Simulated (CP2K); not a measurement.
Single-point calculation of Ge

System: Ge (Cmcm, 4 atoms in the cell).
Method: DFT, PBE, Gaussian and plane waves, basis SZV-MOLOPT-SR-GTH, GTH potentials (CP2K 2026.2).

The structure derives from a Materials Project entry. The geometry comes from this level: szv-pbe.

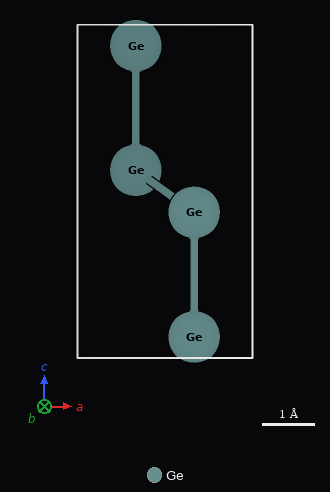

Fig. 1: The structure as given in the input (ball-and-stick view of the cell of the calculation, along the b axis). Near neighbours in the crystal (not all of them lie inside the picture): Ge has 4 Ge at 2.43 to 2.44 Å.

**Input**
```
&GLOBAL
 PROJECT run
 RUN_TYPE ENERGY_FORCE
 PRINT_LEVEL LOW
&END GLOBAL
&FORCE_EVAL
 METHOD QS
 STRESS_TENSOR ANALYTICAL
 &DFT
  BASIS_SET_FILE_NAME BASIS_MOLOPT
  POTENTIAL_FILE_NAME GTH_POTENTIALS
  &QS
   EXTRAPOLATION USE_GUESS
  &END QS
  &MGRID
   CUTOFF 280
   REL_CUTOFF 50
  &END MGRID
  &XC
   &XC_FUNCTIONAL PBE
   &END XC_FUNCTIONAL
  &END XC
  &KPOINTS
   SCHEME MONKHORST-PACK 5 5 5
   SYMMETRY F
   FULL_GRID F
  &END KPOINTS
  &SCF
   ADDED_MOS 10
   EPS_SCF 1e-6
   MAX_SCF 80
   &DIAGONALIZATION
   &END DIAGONALIZATION
   &MIXING
    METHOD BROYDEN_MIXING
    ALPHA 0.3
   &END MIXING
   &SMEAR
    METHOD FERMI_DIRAC
    ELECTRONIC_TEMPERATURE [K] 232
   &END SMEAR
   &PRINT
    &ITERATION_INFO
    &END ITERATION_INFO
   &END PRINT
  &END SCF
  &PRINT
   &BAND_STRUCTURE
    FILE_NAME bands.bs
    ADDED_MOS 6
    &KPOINT_SET
     UNITS B_VECTOR
     SPECIAL_POINT 0.00000000 0.00000000 0.00000000
     NPOINTS 0
    &END KPOINT_SET
    &KPOINT_SET
     UNITS B_VECTOR
     SPECIAL_POINT 0.50000000 0.00000000 0.00000000
     NPOINTS 0
    &END KPOINT_SET
    &KPOINT_SET
     UNITS B_VECTOR
     SPECIAL_POINT 0.33333333 0.33333333 0.00000000
     NPOINTS 0
    &END KPOINT_SET
    &KPOINT_SET
     UNITS B_VECTOR
     SPECIAL_POINT 0.00000000 0.00000000 0.50000000
     NPOINTS 0
    &END KPOINT_SET
    &KPOINT_SET
     UNITS B_VECTOR
     SPECIAL_POINT 0.50000000 0.00000000 0.50000000
     NPOINTS 0
    &END KPOINT_SET
    &KPOINT_SET
     UNITS B_VECTOR
     SPECIAL_POINT 0.33333333 0.33333333 0.50000000
     NPOINTS 0
    &END KPOINT_SET
    &KPOINT_SET
     UNITS B_VECTOR
     SPECIAL_POINT 0.00000000 0.00000000 0.05000000
     NPOINTS 0
    &END KPOINT_SET
    &KPOINT_SET
     UNITS B_VECTOR
     SPECIAL_POINT 0.00000000 0.00000000 0.15000000
     NPOINTS 0
    &END KPOINT_SET
    &KPOINT_SET
     UNITS B_VECTOR
     SPECIAL_POINT 0.25000000 0.00000000 0.00000000
     NPOINTS 0
    &END KPOINT_SET
    &KPOINT_SET
     UNITS B_VECTOR
     SPECIAL_POINT 0.00000000 0.25000000 0.00000000
     NPOINTS 0
    &END KPOINT_SET
    &KPOINT_SET
     UNITS B_VECTOR
     SPECIAL_POINT 0.00000000 0.00000000 0.25000000
     NPOINTS 0
    &END KPOINT_SET
    &KPOINT_SET
     UNITS B_VECTOR
     SPECIAL_POINT 0.25000000 0.25000000 0.00000000
     NPOINTS 0
    &END KPOINT_SET
    &KPOINT_SET
     UNITS B_VECTOR
     SPECIAL_POINT 0.25000000 0.00000000 0.25000000
     NPOINTS 0
    &END KPOINT_SET
    &KPOINT_SET
     UNITS B_VECTOR
     SPECIAL_POINT 0.00000000 0.25000000 0.25000000
     NPOINTS 0
    &END KPOINT_SET
    &KPOINT_SET
     UNITS B_VECTOR
     SPECIAL_POINT 0.25000000 0.25000000 0.25000000
     NPOINTS 0
    &END KPOINT_SET
   &END BAND_STRUCTURE
  &END PRINT
 &END DFT
 &SUBSYS
  &CELL
   A 3.96806182 0.00000000 0.00000000
   B -1.99904981 3.42780006 0.00000000
   C 0.00000000 0.00000000 6.52702722
  &END CELL
  &COORD
   SCALED
   Ge 0.66666666 0.33333332 0.06305952
   Ge 0.33333332 0.66666666 0.56305952
   Ge 0.66666666 0.33333332 0.43694048
   Ge 0.33333332 0.66666666 0.93694048
  &END COORD
  &KIND Ge
   BASIS_SET SZV-MOLOPT-SR-GTH
   POTENTIAL GTH-PBE
  &END KIND
 &END SUBSYS
 &PRINT
  &STRESS_TENSOR
  &END STRESS_TENSOR
  &FORCES
  &END FORCES
 &END PRINT
&END FORCE_EVAL
```

Hardware: 2 threads of Arm Neoverse V1, 24 GiB of memory available, shared host.

Launch command:
```bash
cp2k.psmp -i run.inp
```

**Log**
```
g8nfir

 CP2K| version string:                                       CP2K version 2026.2
 CP2K|            -lib tblite libvori libbqb
 CP2K| Input file name                                                   run.inp

 GLOBAL| Force Environment number                                              1
 GLOBAL| Cholesky decomposition library                                ScaLAPACK
 GLOBAL| Direct generalized diagonalization requested                          F
 GLOBAL| Matrix multiplication library                                 ScaLAPACK

 GENERATE|  Preliminary Number of Bonds generated:                             0
 GENERATE|  Achieved consistency in connectivity generation.

 *******************************************************************************
 *******************************************************************************
 **                                                                           **
 **     #####                         ##              ##                      **
 **    ##   ##            ##          ##              ##                      **
 **   ##     ##                       ##            ######                    **
 **   ##     ##  ##   ##  ##   #####  ##  ##   ####   ##    #####    #####    **
 **   ##     ##  ##   ##  ##  ##      ## ##   ##      ##   ##   ##  ##   ##   **
 **   ##  ## ##  ##   ##  ##  ##      ####     ###    ##   ######   ######    **
 **    ##  ###   ##   ##  ##  ##      ## ##      ##   ##   ##       ##        **
 **     #######   #####   ##   #####  ##  ##  ####    ##    #####   ##        **
 **           ##                                                    ##        **
 **                                                                           **
 **                                                ... make the atoms dance   **
 **                                                                           **
 **                      J. Chem. Phys. 152, 194103 (2020)                    **
 **                                                                           **
 *******************************************************************************

 *** available. The full set of unoccupied MOs will be used. Use           ***
 *** 'ADDED_MOS -1' to always use all available MOs and to get rid of this ***
 *** warning.                                                              ***

 TOTAL NUMBERS AND MAXIMUM NUMBERS

  Total number of            - Atomic kinds:                                   1
                             - Atoms:                                          4
                             - Shell sets:                                     4
                             - Shells:                                         8
                             - Primitive Cartesian functions:                 16
                             - Cartesian basis functions:                     16
                             - Spherical basis functions:                     16

  Maximum angular momentum of the orbital basis functions:                     1

 SCF PARAMETERS         Density guess:                                    ATOMIC
                        --------------------------------------------------------
                        max_scf:                                              80
                        max_scf_history:                                       0
                        max_diis:                                              4
                        --------------------------------------------------------
                        eps_scf:                                        1.00E-06
                        eps_scf_history:                                0.00E+00
                        eps_diis:                                       1.00E-01
                        eps_eigval:                                     1.00E-05
                        --------------------------------------------------------
                        level_shift [a.u.]:                             0.000000
                        added MOs                                         8    0
                        --------------------------------------------------------
                        Mixing method:                            BROYDEN_MIXING
                                                charge density mixing in g-space
                        --------------------------------------------------------
                        Smear method:                                FERMI_DIRAC
                        Electronic temperature [K]:                        232.0
                        Electronic temperature [a.u.]:                  7.35E-04
                        Accuracy threshold:                             1.00E-10
                        --------------------------------------------------------
                        No outer SCF

 Extrapolation method: initial_guess

 Number of electrons:                                                         16
 Number of occupied orbitals:                                                  8
 Number of molecular orbitals:                                                16

 Number of orbital functions:                                                 16
 Number of independent orbital functions:                                     16

 SCF WAVEFUNCTION OPTIMIZATION

  ------------------------------------------------------------------------------
     1 NoMix/Diag. 0.30E+00    0.2     0.68500688       -15.1276629464 -1.51E+01
     2 Broy./Diag. 0.30E+00    0.2     0.00088291       -16.0157883443 -8.88E-01
     3 Broy./Diag. 0.30E+00    0.2     0.00351410       -15.6032798799  4.13E-01
     4 Broy./Diag. 0.30E+00    0.2     0.00018126       -15.5932377509  1.00E-02
     5 Broy./Diag. 0.30E+00    0.2     0.00046071       -15.5761854866  1.71E-02
     6 Broy./Diag. 0.30E+00    0.2     0.00000222       -15.5759541335  2.31E-04
     7 Broy./Diag. 0.30E+00    0.2     0.00000428       -15.5761591213 -2.05E-04
     8 Broy./Diag. 0.30E+00    0.2     0.00000006       -15.5761589529  1.68E-07

  *** SCF run converged in     8 steps ***

  Electronic density on regular grids:        -15.9999999988        0.0000000012
  Core density on regular grids:               15.9999999946       -0.0000000054
  Total charge density on r-space grids:       -0.0000000042
  Total charge density g-space grids:          -0.0000000042

  Overlap energy of the core charge distribution:               0.00000004792651
  Self energy of the core charge distribution:                -33.43345680283001
  Core Hamiltonian energy:                                      8.78681162485617
  Hartree energy:                                              13.94102090980363
  Exchange-correlation energy:                                 -4.87053473263822
  Electronic entropic energy:                                  -0.00000000000044
  Fermi energy:                                                 0.23375601416640

  Total energy:                                               -15.57615895288235
  Total energy (extrapolated to T->0):                        -15.57615895288213

 KPOINTS| Band Structure Calculation
 KPOINTS| Number of k-point sets                                              15
 KPOINTS| Number of added MOs/bands                                            6
 KPOINTS| Number of k-points in set    1                                       1
 KPOINTS| In units of b-vector [2pi/Bohr]
 KPOINTS| Special point     1 not specifi     0.000000     0.000000     0.000000
 KPOINTS| Time for k-point line                                            0.001
 KPOINTS| Number of k-points in set    2                                       1
 KPOINTS| In units of b-vector [2pi/Bohr]
 KPOINTS| Special point     1 not specifi     0.500000     0.000000     0.000000
 KPOINTS| Time for k-point line                                            0.001
 KPOINTS| Number of k-points in set    3                                       1
 KPOINTS| In units of b-vector [2pi/Bohr]
 KPOINTS| Special point     1 not specifi     0.333333     0.333333     0.000000
 KPOINTS| Time for k-point line                                            0.001
 KPOINTS| Number of k-points in set    4                                       1
 KPOINTS| In units of b-vector [2pi/Bohr]
 KPOINTS| Special point     1 not specifi     0.000000     0.000000     0.500000
 KPOINTS| Time for k-point line                                            0.001
 KPOINTS| Number of k-points in set    5                                       1
 KPOINTS| In units of b-vector [2pi/Bohr]
 KPOINTS| Special point     1 not specifi     0.500000     0.000000     0.500000
 KPOINTS| Time for k-point line                                            0.001
 KPOINTS| Number of k-points in set    6                                       1
 KPOINTS| In units of b-vector [2pi/Bohr]
 KPOINTS| Special point     1 not specifi     0.333333     0.333333     0.500000
 KPOINTS| Time for k-point line                                            0.001
 KPOINTS| Number of k-points in set    7                                       1
 KPOINTS| In units of b-vector [2pi/Bohr]
 KPOINTS| Special point     1 not specifi     0.000000     0.000000     0.050000
 KPOINTS| Time for k-point line                                            0.001
 KPOINTS| Number of k-points in set    8                                       1
 KPOINTS| In units of b-vector [2pi/Bohr]
 KPOINTS| Special point     1 not specifi     0.000000     0.000000     0.150000
 KPOINTS| Time for k-point line                                            0.001
 KPOINTS| Number of k-points in set    9                                       1
 KPOINTS| In units of b-vector [2pi/Bohr]
 KPOINTS| Special point     1 not specifi     0.250000     0.000000     0.000000
 KPOINTS| Time for k-point line                                            0.001
 KPOINTS| Number of k-points in set   10                                       1
 KPOINTS| In units of b-vector [2pi/Bohr]
 KPOINTS| Special point     1 not specifi     0.000000     0.250000     0.000000
 KPOINTS| Time for k-point line                                            0.001
 KPOINTS| Number of k-points in set   11                                       1
 KPOINTS| In units of b-vector [2pi/Bohr]
 KPOINTS| Special point     1 not specifi     0.000000     0.000000     0.250000
 KPOINTS| Time for k-point line                                            0.001
 KPOINTS| Number of k-points in set   12                                       1
 KPOINTS| In units of b-vector [2pi/Bohr]
 KPOINTS| Special point     1 not specifi     0.250000     0.250000     0.000000
 KPOINTS| Time for k-point line                                            0.001
 KPOINTS| Number of k-points in set   13                                       1
 KPOINTS| In units of b-vector [2pi/Bohr]
 KPOINTS| Special point     1 not specifi     0.250000     0.000000     0.250000
 KPOINTS| Time for k-point line                                            0.001
 KPOINTS| Number of k-points in set   14                                       1
 KPOINTS| In units of b-vector [2pi/Bohr]
 KPOINTS| Special point     1 not specifi     0.000000     0.250000     0.250000
 KPOINTS| Time for k-point line                                            0.001
 KPOINTS| Number of k-points in set   15                                       1
 KPOINTS| In units of b-vector [2pi/Bohr]
 KPOINTS| Special point     1 not specifi     0.250000     0.250000     0.250000
 KPOINTS| Time for k-point line                                            0.001

 ENERGY| Total FORCE_EVAL ( QS ) energy [hartree]            -15.576159281667833

 FORCES| Atomic forces [hartree/bohr]
 FORCES|   Atom     x               y               z               |f|
 FORCES|      1 -8.13439943E-04  4.63293445E-04 -2.11942548E-04   9.59815087E-04
 FORCES|      2  8.13439936E-04 -4.63292847E-04 -2.11943437E-04   9.59814988E-04
 FORCES|      3 -8.13440701E-04  4.63288788E-04  2.11942649E-04   9.59813503E-04
 FORCES|      4  8.13440708E-04 -4.63289387E-04  2.11943336E-04   9.59813950E-04
 FORCES| Sum    -1.32545884E-13 -2.54961417E-13 -3.14678839E-15
 FORCES| Total atomic force                                       2.87373690E-13

 STRESS| Analytical stress tensor [bar]
 STRESS|                        x                   y                   z
 STRESS|      x       -2.75332411937E+03   4.48971978567E+03  -4.12278501428E-07
 STRESS|      y        4.48971978567E+03   2.43979601877E+03   1.20258567578E-03
 STRESS|      z       -4.12278501428E-07   1.20258567578E-03   4.89728542136E+02
 STRESS| 1/3 Trace                                             5.87334805126E+01
 STRESS| Determinant                                          -1.31615196933E+10

 STRESS| Eigenvectors and eigenvalues of the analytical stress tensor [bar]
 STRESS|                        1                   2                   3
 STRESS| Eigenvalues  -5.34325688709E+03   4.89728542136E+02   5.02972878650E+03
 STRESS|      x           0.866209818715     -0.000000203917      0.499680447848
 STRESS|      y          -0.499680447848     -0.000000147203      0.866209818715
 STRESS|      z           0.000000103080      1.000000000000      0.000000229402
```

**Key numbers**

```tsv
quantity	value
outcome	converged
space group (tolerance 0.01 Å)	Cmcm (63)
electrons treated	16
free energy	−423.8489 eV
band gap	0.85 eV
pressure	0.01 GPa
largest force (length of the vector)	0.049 eV/Å
wall time	2.4 s (CPU time 4.1 s)
peak memory	0.2 GiB
```
